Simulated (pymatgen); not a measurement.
# X-ray and neutron powder patterns of Ti₂O

Ti₂O in the trigonal space group P3̄m1, a = 2.919 Å and c = 4.713 Å. The two patterns below are simulations from the same structure, for Cu Kα radiation (1.5418 Å) and neutrons of 1 Å (without magnetic scattering). The axis Q = 4π sin θ/λ doesn’t depend on the wavelength, so lines of the same planes stand at the same place.

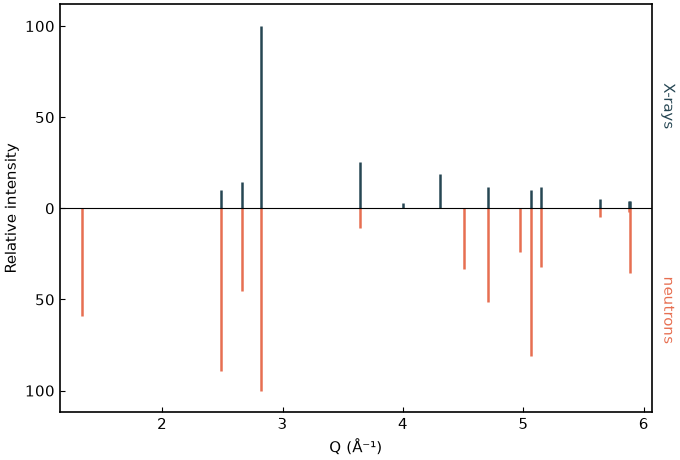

(101), at d = 2.228 Å, is the strongest line with both in the range shown. (100) goes from 10 % with X-rays to 89 % with neutrons. X-rays scatter from electrons, so Ti with 22 of them outweighs O with 8, and the atoms' scattering falls off towards high Q. Neutrons scatter from nuclei, without such a fall-off, and with scattering lengths that have nothing to do with the number of electrons: −3.4 fm for Ti and 5.8 fm for O. The negative sign of Ti means a phase opposite to that of the other nuclei. Both patterns are scaled to their strongest line in the range shown; lines under about 2 % are missing.

Measured cost of the runs behind these results (pymatgen, Ti2O), all on 1 thread of Arm Neoverse V2, shared host:

| run | wall time |
| --- | --- |
| X-ray powder pattern | 1.4 s |
| neutron powder pattern | 1.4 s |
